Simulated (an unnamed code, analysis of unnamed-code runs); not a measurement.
# SiO2 (P3_121): Ga_Si, q = −1, part 2 of 2

One charge state (−1) of a substitutional impurity in SiO2 (P3_121), run in a cell of 72 host atoms with 1 Si taken out and 1 Ga put in.

unnamed code; plane-wave PAW DFT, PBE; relaxation and single points of a defect supercell at fixed charge in a uniform background.

So far: Set-up; Relaxation, PBE.

### 3. Levels and charges at this geometry

Level of this step: plane-wave PAW DFT, PBE; single point of a charged defect supercell on the structure relaxed with PBE; PAW set soft_1 (unnamed code).

This run also reports how far each state near the gap is spread.

File qm1.point/input.yaml:

```yaml
crystal:
  checkpoint: "../qm1.relax_smeared.run"
  host: checkpoint
total_charge: -1
basis:
  ecutwfc: 420
  xc_grid: 2
hamiltonian:
  xc: pbe
  pseudopotentials: { kind: paw, paw: { folder: soft_1 } }
kpoints:
  mp_grid: { grid: [1, 1, 1] }
scf:
  occupations: { method: fermi_dirac, width: 0.01 }
  max_iter: 100
output:
  forces: true
  eigenvalues: true
  charged_corrections:
    epsilon: [2.49, 2.49, 2.52]
    static_epsilon: [4.64, 4.64, 4.86]
    defect_position: [0.261765, 0.261765, 0.5]
  eigenstates: { localisation: true }
  populations: true
  band_densities: [{ bands: [v1, v1] }, { bands: [c1, c1] }]
  write_density: true
  write_potential: true
  volumetric_format: npy
  elf: true
checkpoint:
  read: "../qm1.relax_smeared.run"
  write: "../qm1.point.run"
  compress: false
  write_wavefunctions: false
  write_every: 100000
```

Command:

```bash
> dft run input.yaml --threads 4 --pin off --max-ram 11304MiB --backend cpu --events-out ev --progress --plain --runs-dir out
```

Numbers of over 12 decimals in the logs are rounded to 6 here.

What it wrote:

```text
[...]
crystal.checkpoint: the structure is that of <dir>, a `relax` run, at its step 7: its result, under pbe at a charge of -1 e; 72 atoms read, 0 with a starting moment; crystal.structure_sha256 for this input is
[...]
Crystal: 72 atoms, lattice volume = 962.188 Å³
Basis set: ecut = 420 eV, 18793 PW (Γ), exchange–correlation on 144×144×150 points (8 copies of the dense FFT grid, shifted against one another)
Bands: 269, of which v1, the nominal top of the filled ones, is band 197 counted from 1 (196 counted from 0)
Symmetry: 1 space group operations
[...]
k-points: 1
[...]
Stability of the state it starts from, as read at its close in the unpolarized treatment: not read negative (Ritz values of 1 − χ₀K, real part plus size of imaginary part, from 1.0 to 1.3, by its mixing steps under no symmetry)
[...]
SCF iter   1: F=—  HF=-45717.260279 eV  |F-HF|=—  |Δ(HF+E_count)|=         —  Δρ=2.43e-6  dr2=4.55e-8  ethr=3.66e-11  ⟨swp⟩=5.0  Hψ=644  notcnv=0
[...]
SCF iter   2: F=-45717.260279 eV  HF=-45717.260279 eV  |F-HF|=4.50e-9  |Δ(HF+E_count)|=   1.57e-9  Δρ=8.96e-7  dr2=7.72e-9  ethr=1.16e-11  ⟨swp⟩=9.0  Hψ=1665  notcnv=0
SCF 1 converged in 2 iterations: F = -45717.260279 eV  dr2 = 7.72e-9
[...]
SCF converged after 2 iterations
Free energy (F): -45717.260279 eV
[...]
Internal energy: -45717.260279 eV  (E = F + TS)
E sigma→0 (E₀):  -45717.260279 eV
Fermi energy:    5.080465 eV
[...]
--- Forces (eV/Å), atoms counted from 1 ---
  atom   1  Si    -0.00026362     0.00032622     0.00064989
  atom   2  Si    -0.00060008    -0.00059038    -0.00063267
  [... 1 atom left out ...]
  atom   4  O     -0.00025503    -0.00030824    -0.00049869
  [... 4 atoms left out ...]
  atom   9  O      0.00037287    -0.00054481     0.00051165
  atom  10  Ga    -0.00170908    -0.00231014     0.00002652
  [... 1 atom left out ...]
  atom  12  Si    -0.00008722    -0.00038262    -0.00019420
  [... 1 atom left out ...]
  atom  14  O     -0.00014490    -0.00011321     0.00021958
  [... 1 atom left out ...]
  atom  16  O     -0.00031029    -0.00099219     0.00068712
  [... 13 atoms left out ...]
  atom  30  Si    -0.00080476     0.00320344    -0.00003409
  [... 1 atom left out ...]
  atom  32  O      0.00048068    -0.00099621    -0.00004053
  [... 5 atoms left out ...]
  atom  38  Si     0.00289261     0.00111275    -0.00062700
  [... 34 atoms left out ...]
  max |Σ_I F_I| component: 5.24e-5 eV/Å
[...]
F Makov-Payne    = n/a  (the rows are of the electrons' constant alone; dft place-levels tells what screens the charge)
[...]
--- Band table (eV) ---
[...]
--- Löwdin populations: 72 sites ---
  site symbol       q [e]
     0     Si      2.2757
     1     Si      2.3045
  [... 1 atom left out ...]
     3      O      6.7700
  [... 4 atoms left out ...]
     8      O      6.7699
     9     Ga     11.8575
  [... 1 atom left out ...]
    11     Si      2.3045
  [... 1 atom left out ...]
    13      O      6.7700
  [... 1 atom left out ...]
    15      O      6.7700
  [... 13 atoms left out ...]
    29     Si      2.3044
  [... 1 atom left out ...]
    31      O      6.7606
  [... 5 atoms left out ...]
    37     Si      2.3044
  [... 34 atoms left out ...]
  spilling = 0.013028 (of n_electrons = 394.000000)
--- Band densities, each state counted as filled ---
  window                                       electrons  max residual (eV)  cut levels
  bands: [v1, v1]                               2.000000             3.2e-9           0
  bands: [c1, c1]                               2.000000             3.7e-5           0
```

Run time: 7.8 s. Hardware: 4 threads of Arm Neoverse V1, shared host; peak memory 1.1 GiB.

States next to the filling edge at the first k-point, on the run's own zero (eigenstates.tsv). The participation number counts the atoms that a state is spread over, of 72; bands count from 0.

```
spin  band  energy (eV)  occupation  participation  largest share on  share
both   191        1.996        2.00           13.2                O9   0.15
both   192        2.011        2.00           18.2               O16   0.10
both   193        2.291        2.00            8.4               O16   0.19
both   194        2.379        2.00            8.0               O16   0.19
both   195        2.380        2.00            7.9               O14   0.24
both   196        2.538        2.00            7.2                O4   0.21
both   197        7.623        0.00           69.2              Ga10   0.02
both   198        9.402        0.00           26.4              Ga10   0.13
both   199        9.565        0.00           60.9               O24   0.03
both   200        9.702        0.00           45.7               O58   0.04
both   201        9.822        0.00           64.1               O26   0.03
```

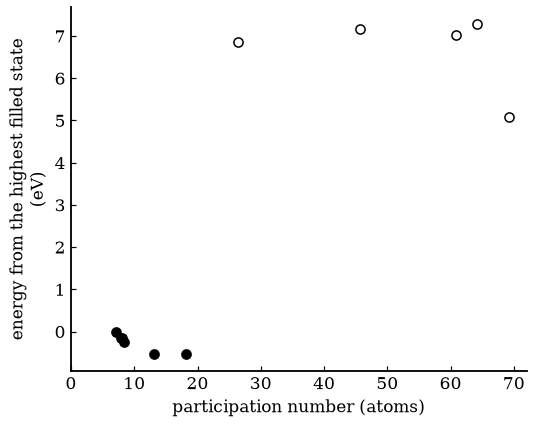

States next to the filling edge at the first k-point: energy against spread. Filled marks are occupied, open marks empty.

Under PBE at the zone centre alone, the highest filled state is spread over 7 of 72 atoms, and the lowest empty one, 5.08 eV above it, is spread over 69 of 72 atoms.

Löwdin populations of the atoms near the centre, and their excess over far atoms of the same element, which can also hold differences between inequivalent host sites (the log counts sites from 0):

```
atom  distance from the centre (Å)  electrons  excess
Ga10                          0.10     11.857       -
 O16                          1.77      6.770   0.009
  O4                          1.78      6.770   0.009
 O14                          1.88      6.770   0.009
  O9                          1.89      6.770   0.009
Si12                          3.09      2.304   0.027
 Si2                          3.10      2.304   0.027
Si30                          3.20      2.304   0.027
```

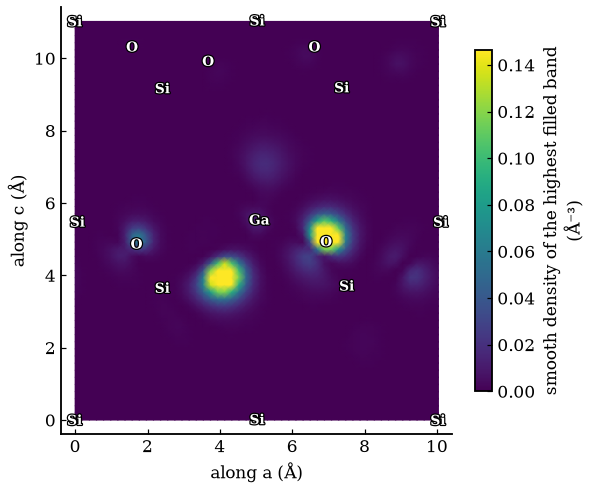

Smooth density of the highest filled band in the ac plane at fractional y = 0.262, through the centre, with atoms of Si and O and Ga within 0.45 Å of it.

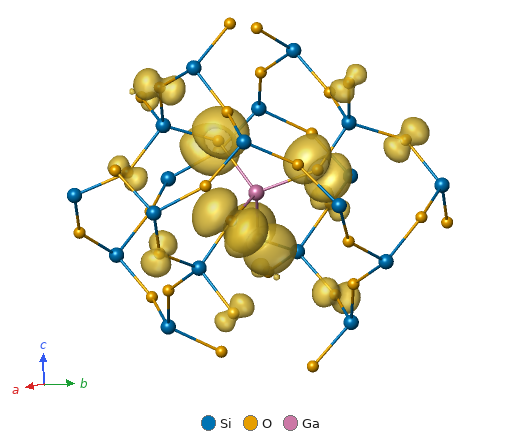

Surface of smooth density of the highest filled band = 0.026 Å⁻³, which holds about 70 % of the integral of its size. Atoms within 5.5 Å of the centre are drawn.

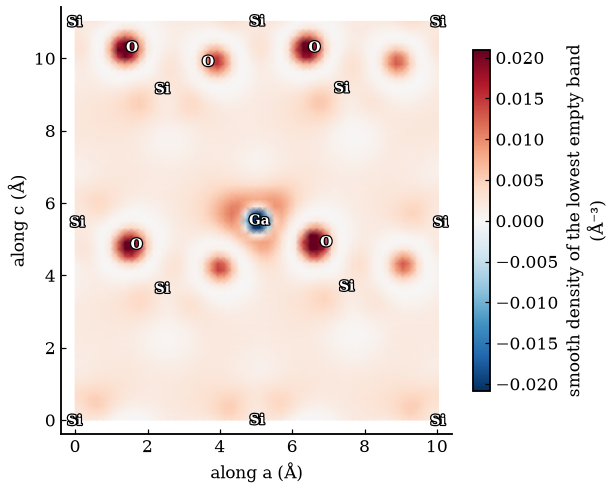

Smooth density of the lowest empty band in the ac plane at fractional y = 0.262, through the centre, with atoms of Si and O and Ga within 0.45 Å of it.

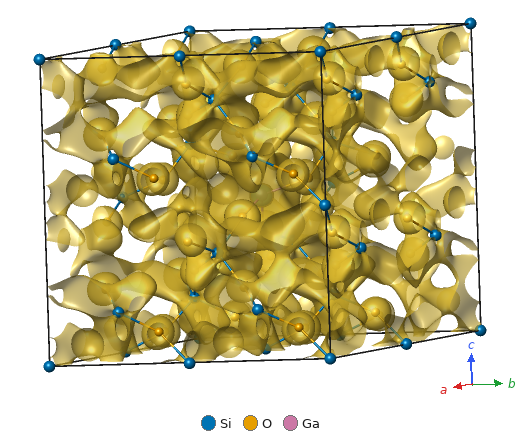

Surfaces of smooth density of the lowest empty band = ±0.0024 Å⁻³, which hold about 50 % of the integral of its size. The two colours are the two signs. Bonds to atoms that aren't drawn are left out.

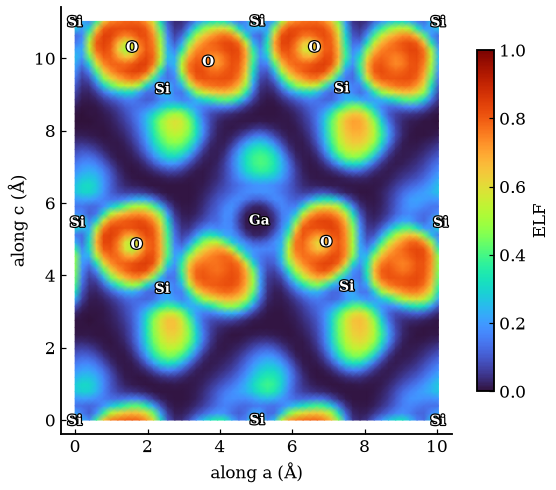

ELF in the ac plane at fractional y = 0.262, through the centre, with atoms of Si and O and Ga within 0.45 Å of it. It is the smooth field of the valence electrons, not physical close to the nuclei.

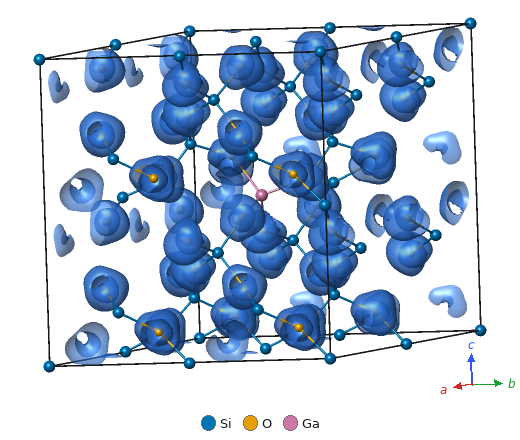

Surface of ELF = 0.79. Bonds to atoms that aren't drawn are left out.

From the caveats of place-levels on the PBE run of this state at the zone centre alone, each cut to its opening words:

- charge −1: it parts from the run at its places by a charge that spreads by about 2.6 Å along one vector (1.9 Å or more is wide), by its potential at epsilon [2.49, 2.49, [...]
- charge −1: its only k-point is the zone centre, where a defect's energies can be off by tenths of an eV or more
- charge −1: its displacements don't fall off away from the defect: farther atoms stand 0.058 Å off the host's places

### 4. Summary of results

| Item | Value |
| --- | --- |
| charge | −1 |
| total moment | none, the run has no spin polarisation |
| energy gained in the first finished relaxation of this state as set up | 5.45 eV, from the randomly displaced start |
| largest displacement from the ideal sites | 0.34 Å |
| neighbours of Ga10 | O 1.82, O 1.82, O 1.83, O 1.83, Si 3.14, Si 3.14, Si 3.17, Si 3.17 Å |
| move of Ga10 off its site | 0.10 Å |
| highest filled state at the first k-point | spread over 7 of 72 atoms |
| lowest empty state at the first k-point | 5.08 eV above it, spread over 69 of 72 atoms |

In words: At charge −1 the cell relaxes by 5.45 eV from its start (a figure that depends in part on that start) in its first finished relaxation; after the last one (PBE) atoms stand up to 0.34 Å from the ideal sites; at the first k-point the highest filled state is spread over 7 of 72 atoms and the lowest empty one lies 5.08 eV above it. place-levels (PBE) holds charge −1 at 0 μB, and puts (0/−1) at 0.72 eV above the valence top, with a gap of 5.68 eV. The energy fell by 5.454 eV from the randomly displaced start; against the sites as typed, O14 ends farthest off, by 0.34 Å, once the mean shift is taken out. Against a neutral run at the same places, place-levels reads the difference in charge as wide (2.56 Å where it is widest against the cell, wide from 1.91 Å); the carrier so read can be that of either run. Keep in mind: sampling at the zone centre alone can move energies of charged and open-shell states by tenths of an eV or more in cells of this size; PBE makes the gap too small and tends to spread out bound carriers.

[Logs are printed without paths, hosts, clocks, repeated set-up lines and the standing remarks that a program may print on its own settings, such as how far it seeks lower states.]

[Hosts, paths, dates, database ids (printed as entryN), source tags and the programs' standing remarks are cut or masked in the printed files.]

[A defect's name tells the site on which it was built; relaxed atoms can leave that site.]

[For some hosts the program warned that the k-mesh of the response run may be too coarse for force constants and the static dielectric constant; such warnings are not shown here.]
